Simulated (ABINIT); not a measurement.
Phonons q calculation of Ir (part 1 of 2)

The run: phonons q calculation of Ir (Fm-3m, 1 atom in the cell). Method and program: Kohn-Sham DFT of a periodic cell, LDA, PseudoDojo NC SR LDA v0.4.1 standard, no spin polarisation (ABINIT 10.8.3).

The structure derives from an entry of the Crystallography Open Database.

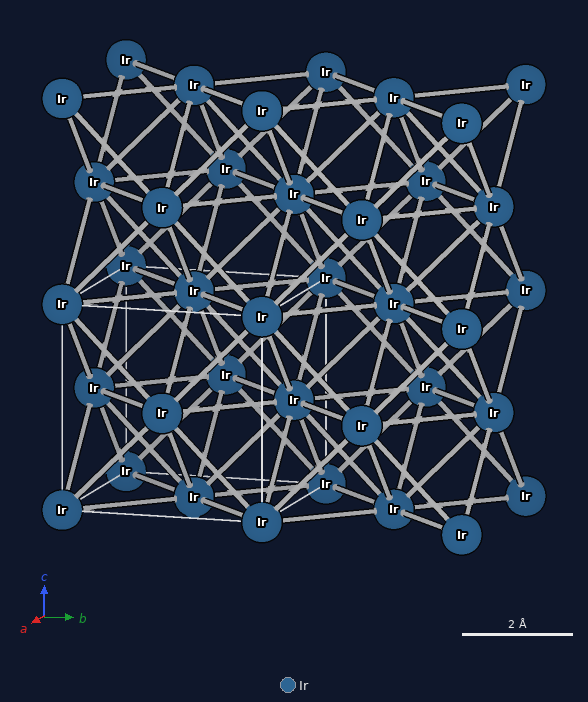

The structure (ball-and-stick view of the cell 4 times as large as that of the calculation, set on its symmetry axes, repeated 1 × 2 × 2, seen slightly off an axis). An atom can appear more than once, as a periodic image. Near neighbours in the periodic cell (some may lie outside the picture): Ir has 12 Ir at 2.71 Å.

## Input
```
ndtset 3

pp_dirpath "./"
pseudos "Ir.upf"

acell 3*1.0 Angstrom
rprim
     0.0000000000     1.9156000000     1.9156000000
     1.9156000000     0.0000000000     1.9156000000
     1.9156000000     1.9156000000     0.0000000000
ntypat 1
znucl 77
natom 1
typat 1
xred
            0.0            0.0            0.0

ecut 707.496042 eV

ngkpt 14 14 14
nshiftk 1
shiftk 0.0 0.0 0.0

ixc 7

nband 17
occopt 7
tsmear 0.136 eV

nstep 80

prteig 0
prtebands 0
prtwf 0
prtden 0
prtpot 0

kptopt1 1
tolvrs1 1.0e-15
prtwf1 1
tolwfr1 1.0e-14
nbdbuf1 4
nline1 6

rfphon2 1
rfatpol2 1 1
rfdir2 1 1 1
getwfk2 1
kptopt2 3
nqpt2 1
qpt2 1/2 1/2 1/2
tolvrs2 1.0e-8

rfphon3 1
rfatpol3 1 1
rfdir3 1 1 1
getwfk3 1
kptopt3 3
nqpt3 1
qpt3 1/2 0.0 1/2
tolvrs3 1.0e-8
```

Launch command:
```bash
abinit run.abi > log 2>&1
```

## Log
```
.Version 10.8.3 of ABINIT
 DATASET    1 : space group Fm -3 m (#225); Bravais cF (face-center cubic)
================================================================================
 Values of the parameters that define the memory need for DATASET  1.
     intxc =       0    ionmov =       0      iscf =       7    lmnmax =       8
     lnmax =       8     mgfft =      24  mpssoang =       4    mqgrid =    3001
     natom =       1  nloc_mem =       1    nspden =       1   nspinor =       1
    nsppol =       1      nsym =      48    n1xccc =    2501    ntypat =       1
    occopt =       7   xclevel =       1
       mpw =         612          nfft =       13824          nkpt =         104
================================================================================
================================================================================

 DATASET    2 : space group Fm -3 m (#225); Bravais cF (face-center cubic)
================================================================================
 Values of the parameters that define the memory need for DATASET  2 (RF).
     intxc =       0      iscf =       7    lmnmax =       8     lnmax =       8
     mgfft =      24  mpssoang =       4    mqgrid =    3001     natom =       1
  nloc_mem =       1    nspden =       1   nspinor =       1    nsppol =       1
      nsym =      48    n1xccc =    2501    ntypat =       1    occopt =       7
   xclevel =       1
      nfft =       13824          nkpt =        2744
================================================================================
================================================================================

 DATASET    3 : space group Fm -3 m (#225); Bravais cF (face-center cubic)
================================================================================
 Values of the parameters that define the memory need for DATASET  3 (RF).
     intxc =       0      iscf =       7    lmnmax =       8     lnmax =       8
     mgfft =      24  mpssoang =       4    mqgrid =    3001     natom =       1
  nloc_mem =       1    nspden =       1   nspinor =       1    nsppol =       1
      nsym =      48    n1xccc =    2501    ntypat =       1    occopt =       7
   xclevel =       1
      nfft =       13824          nkpt =        2744
================================================================================
================================================================================

--------------------------------------------------------------------------------
------------- Echo of variables that govern the present computation ------------
--------------------------------------------------------------------------------
 -outvars: echo values of preprocessed input variables --------
            acell      1.8897261259E+00  1.8897261259E+00  1.8897261259E+00 Bohr
              amu      1.92220000E+02
             ecut      2.60000000E+01 Hartree
           getwfk1          0
           getwfk2          1
           getwfk3          1
                       outvar_i_n : Printing only first  50 k-points.
              ixc           7
           jdtset        1    2    3
                       outvar_i_n : Printing only first  50 k-points.
           kptopt1          1
           kptopt2          3
           kptopt3          3
         kptrlatt       14    0    0      0   14    0      0    0   14
          kptrlen      7.16715388E+01
            natom           1
            nband1         17
            nband2         17
            nband3         17
           nbdbuf1          4
           nbdbuf2          2
           nbdbuf3          2
           ndtset           3
            ngfft          24      24      24
             nkpt1        104
             nkpt2       2744
             nkpt3       2744
            nline1          6
            nline2          4
            nline3          4
             nqpt1          0
             nqpt2          1
             nqpt3          1
            nstep          80
             nsym          48
           ntypat           1
                       prtocc : prtvol=0, do not print more k-points.
                       prtocc : prtvol=0, do not print more k-points.
                       prtocc : prtvol=0, do not print more k-points.
           occopt           7
        optdriver1          0
        optdriver2          1
        optdriver3          1
           prtden           0
        prtebands           0
           prteig           0
            prtwf1          1
            prtwf2          0
            prtwf3          0
              qpt1     0.00000000E+00  0.00000000E+00  0.00000000E+00
              qpt2     5.00000000E-01  5.00000000E-01  5.00000000E-01
              qpt3     5.00000000E-01  0.00000000E+00  5.00000000E-01
           rfphon1          0
           rfphon2          1
           rfphon3          1
            rprim      0.0000000000E+00  1.9156000000E+00  1.9156000000E+00
                       1.9156000000E+00  0.0000000000E+00  1.9156000000E+00
                       1.9156000000E+00  1.9156000000E+00  0.0000000000E+00
          spgroup         225
           tolvrs1     1.00000000E-15
           tolvrs2     1.00000000E-08
           tolvrs3     1.00000000E-08
           tolwfr1     1.00000000E-14
           tolwfr2     0.00000000E+00
           tolwfr3     0.00000000E+00
           tsmear      4.99790782E-03 Hartree
            typat      1
                       outvars : Printing only first  50 k-points.
            znucl       77.00000

================================================================================

 chkinp: Checking input parameters for consistency, jdtset=   1.

 chkinp: Checking input parameters for consistency, jdtset=   2.

 chkinp: Checking input parameters for consistency, jdtset=   3.

================================================================================
== DATASET  1 ==================================================================

--- !DatasetInfo
iteration_state: {dtset: 1, }
dimensions: {natom: 1, nkpt: 104, mband: 17, nsppol: 1, nspinor: 1, nspden: 1, mpw: 612, }
cutoff_energies: {ecut:  26.0, pawecutdg:  -1.0, }
electrons: {nelect:   1.70000000E+01, charge:   0.00000000E+00, occopt:   7.00000000E+00, tsmear:   4.99790782E-03, }
meta: {optdriver: 0, ionmov: 0, optcell: 0, iscf: 7, paral_kgb: 0, }
...

 Exchange-correlation functional for the present dataset will be:
  LDA: Perdew-Wang 92 LSD fit to Ceperley-Alder data - ixc=7
  J.P.Perdew and Y.Wang, PRB 45, 13244 (1992)

 Real(R)+Recip(G) space primitive vectors, cartesian coordinates (Bohr,Bohr^-1):
 R(1)=  0.0000000  3.6199594  3.6199594  G(1)= -0.1381231  0.1381231  0.1381231
 R(2)=  3.6199594  0.0000000  3.6199594  G(2)=  0.1381231 -0.1381231  0.1381231
 R(3)=  3.6199594  3.6199594  0.0000000  G(3)=  0.1381231  0.1381231 -0.1381231
 Unit cell volume ucvol=  9.4872661E+01 bohr^3
 Angles (23,13,12)=  6.00000000E+01  6.00000000E+01  6.00000000E+01 degrees

 getcut: wavevector=  0.0000  0.0000  0.0000  ngfft=  24  24  24
         ecut(hartree)=     26.000   => boxcut(ratio)=   2.04240

--- Pseudopotential description ------------------------------------------------
- pspini: atom type   1  psp file is ./Ir.upf
  77.00000  17.00000  180309                  znucl, zion, pspdat
12 -1012 3 -1 1296                            pspcod,pspxc,lmax,lloc,mmax
     nproj     2     2     2     2

   4.68563106E+02                                ecore*ucvol(ha*bohr**3)
--------------------------------------------------------------------------------

================================================================================

--- !BeginCycle
iteration_state: {dtset: 1, }
solver: {iscf: 7, nstep: 80, nline: 6, wfoptalg: 0, }
tolerances: {tolwfr: 1.00E-14, tolvrs: 1.00E-15, }
...

     iter   Etot(hartree)      deltaE(h)  residm     vres2
 ETOT  1  -114.93507429467    -1.149E+02 7.226E-02 9.633E+00
 ETOT  2  -114.95862775528    -2.355E-02 1.167E-06 4.578E+00
 ETOT  3  -114.96065842750    -2.031E-03 7.322E-05 6.719E-03
 ETOT  4  -114.96066169936    -3.272E-06 1.584E-07 1.301E-04
 ETOT  5  -114.96066175567    -5.631E-08 2.401E-09 1.931E-07
 ETOT  6  -114.96066175573    -5.996E-11 9.085E-12 3.213E-09
 ETOT  7  -114.96066175573     2.331E-12 6.850E-14 4.193E-12
 ETOT  8  -114.96066175574    -3.539E-12 8.024E-15 2.941E-13
 ETOT  9  -114.96066175574     2.700E-13 7.782E-15 5.965E-15
 ETOT 10  -114.96066175573     2.231E-12 7.745E-15 1.419E-16

 At SCF step   10  max residual=  7.74E-15 < tolwfr=  1.00E-14 AND vres2   =  1.42E-16 < tolvrs=  1.00E-15 =>converged.

 Cartesian components of stress tensor (hartree/bohr^3)
  sigma(1 1)=  3.27043707E-04  sigma(3 2)=  0.00000000E+00
  sigma(2 2)=  3.27043707E-04  sigma(3 1)=  0.00000000E+00
  sigma(3 3)=  3.27043707E-04  sigma(2 1)=  0.00000000E+00

--- !ResultsGS
iteration_state: {dtset: 1, }
comment   : Summary of ground state results
lattice_vectors:
- [  0.0000000,   3.6199594,   3.6199594, ]
- [  3.6199594,   0.0000000,   3.6199594, ]
- [  3.6199594,   3.6199594,   0.0000000, ]
lattice_lengths: [   5.11940,    5.11940,    5.11940, ]
lattice_angles: [ 60.000,  60.000,  60.000, ] # degrees, (23, 13, 12)
lattice_volume:   9.4872661E+01
convergence: {deltae:  2.231E-12, res2:  1.419E-16, residm:  7.745E-15, diffor: null, }
etotal    :  -1.14960662E+02
entropy   :   0.00000000E+00
fermie    :   6.50844098E-01
cartesian_stress_tensor: # hartree/bohr^3
- [  3.27043707E-04,   0.00000000E+00,   0.00000000E+00, ]
- [  0.00000000E+00,   3.27043707E-04,   0.00000000E+00, ]
- [  0.00000000E+00,   0.00000000E+00,   3.27043707E-04, ]
pressure_GPa:  -9.6220E+00
xred      :
- [  0.0000E+00,   0.0000E+00,   0.0000E+00, Ir]
cartesian_forces: # hartree/bohr
- [ -0.00000000E+00,  -0.00000000E+00,  -0.00000000E+00, ]
force_length_stats: {min:   0.00000000E+00, max:   0.00000000E+00, mean:   0.00000000E+00, }
...

 Integrated electronic density in atomic spheres:
 ------------------------------------------------
 Atom  Sphere_radius  Integrated_density
    1        2.00000         13.36826028
================================================================================

 ----iterations are completed or convergence reached----

 Mean square residual over all n,k,spin=   28.704E-17; max=  77.448E-16
 reduced coordinates (array xred) for    1 atoms
       0.000000000000      0.000000000000      0.000000000000
 rms dE/dt=  0.0000E+00; max dE/dt=  0.0000E+00; dE/dt below (all hartree)
    1       0.000000000000      0.000000000000      0.000000000000

 cartesian coordinates (angstrom) at end:
    1      0.00000000000000     0.00000000000000     0.00000000000000

 cartesian forces (hartree/bohr) at end:
    1     -0.00000000000000    -0.00000000000000    -0.00000000000000
 frms,max,avg= 0.0000000E+00 0.0000000E+00   0.000E+00  0.000E+00  0.000E+00 h/b
```

Launch command: `mpirun --bind-to none -np 4 abinit run.abi > log 2>&1`.
